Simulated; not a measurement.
# Monte Carlo for the magnet GdIn

GdIn, tetragonal, space group P4/mmm (No. 123), with a = 3.830 Å and c = 3.640 Å. Exchange couplings were calculated with the PBE+U functional (a plane-wave cutoff of 420 eV and 8 × 4 × 8 k-points for the magnetic cell of 4 atoms), with U = 6 eV on Gd f, in the antiferromagnetic state. A classical Heisenberg model with these couplings (pairs out to 10.8 Å, 512 spins in a periodic cell) was then sampled by Monte Carlo. The order parameter is 1 when all spins follow the pattern of the state that the couplings come from.

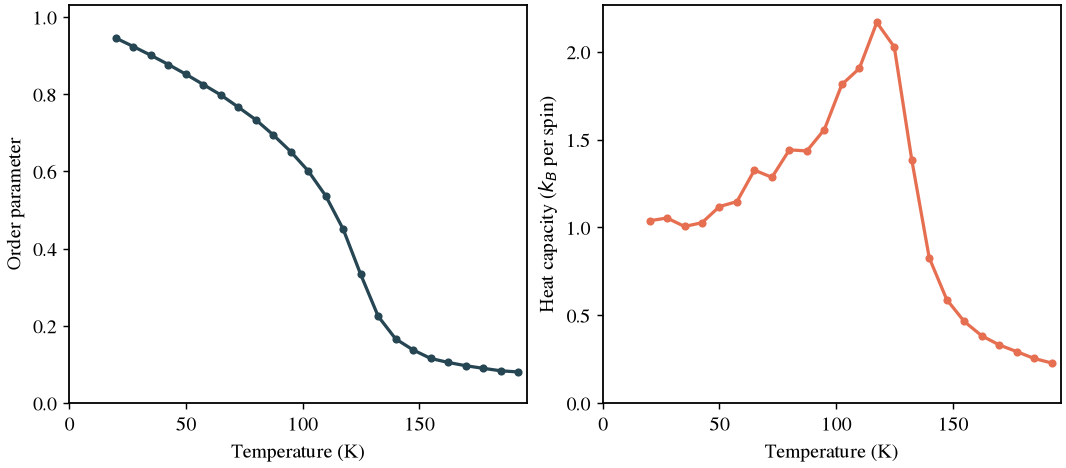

**Read the transition temperature off the plots.** The heat capacity is highest at 117 K, and the order parameter falls through one half at 113 K.

**Mean-field theory with the same couplings gives 167 K. How far is that from the simulation, and why?** It lies 42 % above the peak. Mean-field theory leaves out fluctuations; the small cell also moves the peak down by a few per cent.

Whether the real crystal orders in this way isn't compared here.

Run time: 15 min on 4 threads of Arm Neoverse V1, shared host (SCF, exchange couplings and bands, from a saved state, PBE+U, spin-polarised, GdIn, 4 atoms, k-mesh 8×4×8, cutoff 420 eV). The earlier runs whose files it reads are not counted.
